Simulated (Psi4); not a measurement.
# wB97M-V/def2-TZVPPD run of NH3 (ammonia)

What is the vertical singlet–triplet gap of NH3 (ammonia) at wB97M-V/def2-TZVPPD? 

The results are computed with Psi4 1.11.

**Measured values to compare with.**

From NIST CCCBDB, for the gas: dipole moment 1.47 D.

The runs below are set against these values where they give the same quantity.

## Step 1: The molecule

The species is NH3 (4 atoms), meant as a singlet with charge 0. As SMILES, `N`. Geometry: relaxed at PBE0-D4/def2-TZVP.

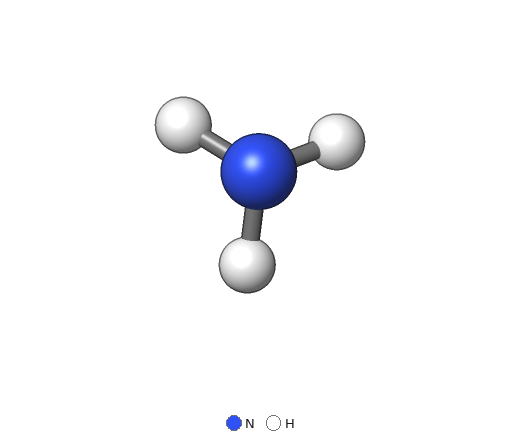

The structure, seen from a chosen angle (nitrogen blue, hydrogen white).

## Step 2: The energy at wB97M-V/def2-TZVPPD

Contents of input.dat:

```
memory 2.2 GB

molecule geom {
  N     -0.069910     0.249470     0.110930
  H      0.490470    -0.301820     0.749180
  H     -0.887480    -0.301940    -0.118910
  H      0.466920     0.354280    -0.741200
  symmetry c1
  no_reorient
  no_com
}

set globals {
  basis                def2-TZVPPD
  reference            rks
  puream               true
  e_convergence        1e-09
  d_convergence        1e-08
  scf_type             pk
  dft_radial_points    99
  dft_spherical_points 590
}

energy_value, wavefunction = energy("wb97m-v", return_wfn=True)
```

Launch:

```console
$ psi4 -n 1 input.dat output.dat
```

output.dat:

```text
[...]
  Running in c1 symmetry.
[...]
  Nuclear repulsion =   11.949539011427511
[...]
  Multiplicity = 1
[...]
  Nalpha       = 5
  Nbeta        = 5
[...]
    Number of basis functions: 88
[...]
   @RKS iter   1:   -56.38893996359460   -3.17959e-01   7.18028e-03 DIIS/ADIIS
[...]
   @RKS iter  10:   -56.55307633503045   -2.61480e-12   1.18967e-09 DIIS
[...]
    Orbital Energies [Eh]
    ---------------------
    Doubly Occupied:
       1A    -14.480776     2A     -0.974546     3A     -0.566235
       4A     -0.566231     5A     -0.374097
[...]
  @RKS Final Energy:   -56.55307633503045
   => Energetics <=
    Nuclear Repulsion Energy =             11.9495390114275111
    One-Electron Energy =                 -99.6403176433322955
    Two-Electron Energy =                  36.6563406839046309
    DFT Exchange-Correlation Energy =      -5.5604640349414050
    Empirical Dispersion Energy =           0.0000000000000000
    VV10 Nonlocal Energy =                  0.0418256479110971
    Total Energy =                        -56.5530763350304539
[...]
 Multipole Moments:
 ------------------------------------------------------------------------------------
     Multipole            Electronic (a.u.)      Nuclear  (a.u.)        Total (a.u.)
 ------------------------------------------------------------------------------------
 L = 1.  Multiply by 2.5417464519 to convert [e a0] to [Debye]
 Dipole X            :          0.9414570           -0.7926645            0.1487925
 Dipole Y            :         -3.3595390            2.8285610           -0.5309781
 Dipole Z            :         -1.4938665            1.2577639           -0.2361025
 Magnitude           :                                                    0.5998511
[...]
```

Wall time 2 min (1 thread of Intel Xeon at 2.50GHz (Skylake/Cascade Lake), shared host); peak memory 1.1 GiB.

## Step 3: The triplet

Contents of calc.in:

```
memory 2200 mb

molecule {
  0 3
  N     -0.069910     0.249470     0.110930
  H      0.490470    -0.301820     0.749180
  H     -0.887480    -0.301940    -0.118910
  H      0.466920     0.354280    -0.741200
  symmetry c1
}

set {
  reference            uks
  puream               true
  e_convergence        1e-09
  d_convergence        1e-08
  scf_type             pk
  dft_radial_points    99
  dft_spherical_points 590
  maxiter              100
}

E = energy("wb97m-v/def2-TZVPPD")
print_variables()
```

Launch:

```console
$ psi4 calc.in calc.out -n 1
```

calc.out:

```text
[...]
  Running in c1 symmetry.
[...]
  Nuclear repulsion =   11.949539011427511
[...]
  Multiplicity = 3
[...]
  Nalpha       = 6
  Nbeta        = 4
[...]
    Number of basis functions: 88
[...]
   @UKS iter   1:   -56.27570171326427   -2.04721e-01   3.31401e-03 ADIIS/DIIS
[...]
   @UKS iter  10:   -56.31269574321158   -9.59233e-12   4.09040e-09 DIIS
[...]
   @S^2 Observed:                2.002101751E+00
[...]
    Orbital Energies [Eh]
    ---------------------
    Alpha Occupied:
       1A    -14.679807     2A     -1.146152     3A     -0.717113
       4A     -0.717109     5A     -0.603878     6A     -0.156256
    Alpha Virtual:
       7A      0.079619     8A      0.079620     9A      0.119100
      10A      0.154546    11A      0.154547    12A      0.177719
      13A      0.195760    14A      0.195761    15A      0.240575
      16A      0.289319    17A      0.289320    18A      0.314055
      19A      0.368661    20A      0.368661    21A      0.401497
      22A      0.443988    23A      0.443989    24A      0.546898
      25A      0.569508    26A      0.617340    27A      0.617344
[...]
  @UKS Final Energy:   -56.31269574321158
   => Energetics <=
    Nuclear Repulsion Energy =             11.9495390114275111
    One-Electron Energy =                 -98.0040293777422420
    Two-Electron Energy =                  35.1650179065091706
    DFT Exchange-Correlation Energy =      -5.4645880701977596
    Empirical Dispersion Energy =           0.0000000000000000
    VV10 Nonlocal Energy =                  0.0413647867917247
    Total Energy =                        -56.3126957432115844
[...]
 Multipole Moments:
 ------------------------------------------------------------------------------------
     Multipole            Electronic (a.u.)      Nuclear  (a.u.)        Total (a.u.)
 ------------------------------------------------------------------------------------
 L = 1.  Multiply by 2.5417464519 to convert [e a0] to [Debye]
 Dipole X            :         -0.2922596            0.2156503           -0.0766094
 Dipole Y            :          1.0428854           -0.7695439            0.2733415
 Dipole Z            :          0.4637174           -0.3421840            0.1215334
 Magnitude           :                                                    0.3087960
[...]
```

Run time: 2.4 min. Hardware: 1 thread of Intel Xeon at 2.50GHz (Skylake/Cascade Lake), shared host; peak memory 1.1 GiB.

## Step 4: What came out

At wB97M-V/def2-TZVPPD:

| quantity | value |
| --- | --- |
| singlet: total energy | -56.55308 Eh |
| singlet: dipole moment | 1.52 D |
| singlet: HOMO energy | -10.18 eV |
| singlet: LUMO energy | 1.31 eV |
| singlet: HOMO–LUMO gap | 11.49 eV |
| triplet: total energy | -56.31270 Eh |
| triplet: dipole moment | 0.78 D |
| triplet: HOMO energy (highest over α and β) | -4.25 eV |
| triplet: ⟨S²⟩ | 2.002 |
| vertical energy of the triplet above the singlet | 6.541 eV |

In words: At this shape the triplet lies 6.54 eV (151 kcal/mol) above the singlet. At wB97M-V/def2-TZVPPD: Experiment gives 1.47 D for the dipole moment (NIST CCCBDB), so the computed value is 0.05 D (4 %) too high.
